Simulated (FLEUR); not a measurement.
# Pb: 5 runs along one coordinate

System: Pb (Fm-3m, 1 atom in the cell).
Method: Kohn-Sham DFT of a periodic cell, PBEsol, all-electron, no spin polarisation (FLEUR MaX-R8.1 (patched build s14)).

The 5 runs differ only in the geometry, by an even scaling of the cell at fixed fractional positions. The structure derives from an entry of the Crystallography Open Database.

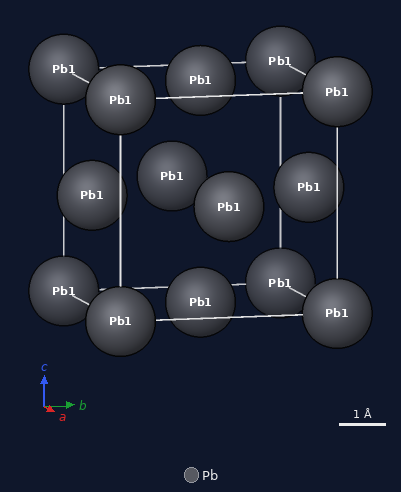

Figure 1. The structure of run 3 (spheres-only view of the cell 4 times as large as that of the calculation, set on its symmetry axes, seen slightly off an axis; atoms are numbered from 1 in the order of the input).

## Input of run 3
```
<?xml version="1.0" encoding="UTF-8" standalone="no"?>
<fleurInput fleurInputVersion="0.39">
   <comment>
      Pb                                                                                                  
   </comment>
   <calculationSetup>
      <cutoffs Kmax="3.8" Gmax="11.8" GmaxXC="11.8" numbands="0"/>
      <scfLoop itmax="60" minDistance="0.00001" maxIterBroyd="15" imix="Anderson" alpha="0.05" precondParam="0.0" spinf="2.0"/>
      <coreElectrons ctail="T" frcor="F" kcrel="0" coretail_lmax="0"/>
      <xcFunctional name="PBEs" relativisticCorrections="F"/>
      <magnetism jspins="1"/>
      <soc l_soc="F" theta="0.0" phi="0.0" spav="F"/>
      <expertModes spex="0" secvar="F"/>
      <geometryOptimization l_f="F" forcealpha="1.0" forcemix="BFGS" epsdisp="0.00001" epsforce="0.00001"/>
      <ldaU l_linMix="F" mixParam="0.05" spinf="1.0"/>
   </calculationSetup>
   <cell>
      <bzIntegration valenceElectrons="20.0" mode="hist" fermiSmearingEnergy="0.00183747">
         <kPointListSelection listName="default-1"/>
         <!-- k-points included here -->
         <xi:include xmlns:xi="http://www.w3.org/2001/XInclude" href="kpts.xml"> </xi:include>
      </bzIntegration>
      <!-- symmetry operations included here -->
      <xi:include xmlns:xi="http://www.w3.org/2001/XInclude" href="sym.xml"> </xi:include>
      <bulkLattice scale="1.0">
         <bravaisMatrix>
            <row-1>    0.0000000000000000     4.6771099529074922     4.6771099529074922</row-1>
            <row-2>    4.6771099529074922     0.0000000000000000     4.6771099529074922</row-2>
            <row-3>    4.6771099529074922     4.6771099529074922     0.0000000000000000</row-3>
         </bravaisMatrix>
      </bulkLattice>
   </cell>
   <atomSpecies>
      <species name="Lead (Pb)" element="Pb" atomicNumber="82">
         <mtSphere radius="2.66" gridPoints="879" logIncrement="0.015"/>
         <atomicCutoffs lmax="11" lnonsphr="8"/>
         <electronConfig flipSpins="F">
            <coreConfig>(1s1/2) (2s1/2) (2p1/2) (2p3/2) (3s1/2) (3p1/2) (3p3/2) (4s1/2) (3d3/2) (3d5/2) (4p1/2) (4p3/2) (4d3/2) (4d5/2) (4f5/2) (4f7/2) (5s1/2)</coreConfig>
            <valenceConfig>(5p1/2) (5p3/2) (6s1/2) (5d3/2) (5d5/2) (6p1/2) (6p3/2)</valenceConfig>
            <stateOccupation state="(6p1/2)" spinUp="0.333333" spinDown="0.333333"/>
            <stateOccupation state="(6p3/2)" spinUp="0.666667" spinDown="0.666667"/>
         </electronConfig>
         <energyParameters s="6" p="6" d="5" f="5"/>
         <lo type="SCLO" l="1" n="5" eDeriv="0"/>
         <lo type="SCLO" l="1" n="5" eDeriv="1"/>
         <lo type="SCLO" l="0" n="6" eDeriv="2"/>
         <lo type="SCLO" l="2" n="5" eDeriv="2"/>
         <lo type="SCLO" l="3" n="5" eDeriv="2"/>
      </species>
   </atomSpecies>
   <atomGroups>
      <atomGroup species="Lead (Pb)">
         <relPos label="                   1">.0000000000 .0000000000 .0000000000</relPos>
         <force calculate="T" relaxXYZ="TTT"/>
      </atomGroup>
   </atomGroups>
   <output dos="F" band="F" slice="F">
      <checks vchk="F" cdinf="F"/>
      <bandDOS minEnergy="-.5*Htr" maxEnergy="0.5*Htr" sigma="0.015" storeEVData="T"/>
      <vacuumDOS vacdos="F" integ="F" star="F" nstars="0" locx1="0.0" locy1="0.0" locx2="0.0" locy2="0.0" nstm="0" tworkf="0.0"/>
      <unfoldingBand unfoldBand="F" supercellX="1" supercellY="1" supercellZ="1"/>
      <plotting iplot="0" polar="F">
         <plot TwoD="T" vec1="  1.0  0.0  0.0" vec2="  0.0  1.0  0.0" vec3="  0.0  0.0  1.0" zero="  0.0  0.0  0.0" file="plot"/>
      </plotting>
      <chargeDensitySlicing numkpt="0" minEigenval="0.0" maxEigenval="0.0" nnne="0" pallst="F"/>
      <specialOutput eonly="F"/>
      <magneticCircularDichroism mcd="F" energyLo="-10.0" energyUp="0.0"/>
   </output>
  <!-- We include the file relax.xml here to enable relaxations (see documentation) -->
  <xi:include xmlns:xi="http://www.w3.org/2001/XInclude" href="relax.xml"> <xi:fallback/> </xi:include>
</fleurInput>
```

Run 4 has the same physical settings and fractional positions; its lattice vectors (Å) are:
```
   0.000000    2.507590    2.507590
   2.507590    0.000000    2.507590
   2.507590    2.507590    0.000000
```

## Results, with one run withheld

```tsv
run	volume per atom (Å³)	free energy per atom, from the lowest run given (meV)
1	28.503	11.18
2	29.110	3.09
3	30.323	0.00
4	31.535	?
5	32.142	20.37
```

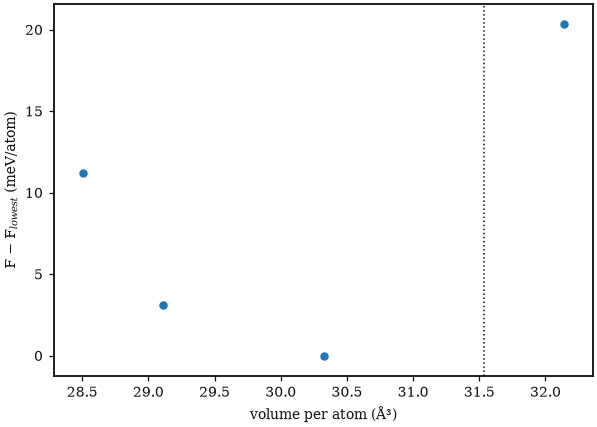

Figure 2. Free energy per atom of the runs given; the dotted line marks run 4.

Fit the runs given and predict run 4.

A quadratic polynomial in V^(−2/3) (the Birch–Murnaghan form), fitted to the 4 runs given, misses them by at most 0.14 meV per atom. With x = V^(−2/3) − 0.10365 Å⁻², it reads F = −0.69153 + 19.901 x + 9.4647e+05 x² (meV per atom). At run 4 it gives 10.60 meV per atom, and the run itself gives 10.59. The fit has its minimum at 29.972 Å³ per atom, where V d²F/dV² gives 48.3 GPa: the bulk modulus at this level, since symmetry fixes the shape and the positions.

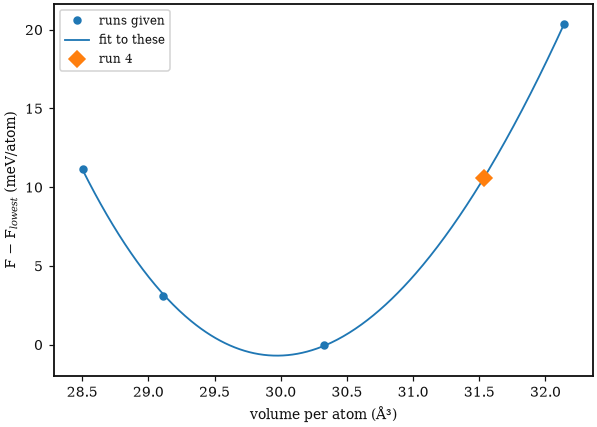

Figure 3. The fit and the withheld run.

## Output (run 4)
```
Welcome to FLEUR        (www.flapw.de)
      MaX-Release 8.1          (www.max-centre.eu)

 ========== k-point set info ==========
 Selected k-point list: default-1
 k-point list type: mesh
 9 x 9 x 9
 Number of k points: 35

 ------------Calculation Setup---------------------------
 Number of OMP-threads    :            1
 Number of basis functions:          239
 Approximate size of matrices (H+S) per k-point:         0.001 GB
 --------------------------------------------------------

 Iteration:     1   Distance:      10.79080493 me/bohr^3

 Iteration:     2   Distance:      10.15612627 me/bohr^3

 Iteration:     3   Distance:       3.17892016 me/bohr^3

 Iteration:     4   Distance:       0.22922663 me/bohr^3

 Iteration:     5   Distance:       0.22723874 me/bohr^3

 Iteration:     6   Distance:       0.04841202 me/bohr^3

 Iteration:     7   Distance:       0.00281164 me/bohr^3

 Iteration:     8   Distance:       0.00206288 me/bohr^3

 Iteration:     9   Distance:       0.00018881 me/bohr^3

 Iteration:    10   Distance:       0.00010449 me/bohr^3

 Iteration:    11   Distance:       0.00001984 me/bohr^3

 Iteration:    12   Distance:       0.00000258 me/bohr^3

 ********************************************************************
 Run finished successfully
 Stop message:
   all done
 ********************************************************************
```

Notes: Spin–orbit coupling is left out, which matters for Pb.

Wall time of the runs: PBEsol equation of state (4 runs), 7.3 to 7.9 s each; PBEsol band structure, 8.4 s. They ran on one thread of AMD EPYC 9R45 (Zen 5). Launch command of the longest: `inpgen -f crystal.txt -profile fastHighL; fleur; fleur (bands)`. This isn't a like-for-like benchmark. The hosts were shared with other jobs.
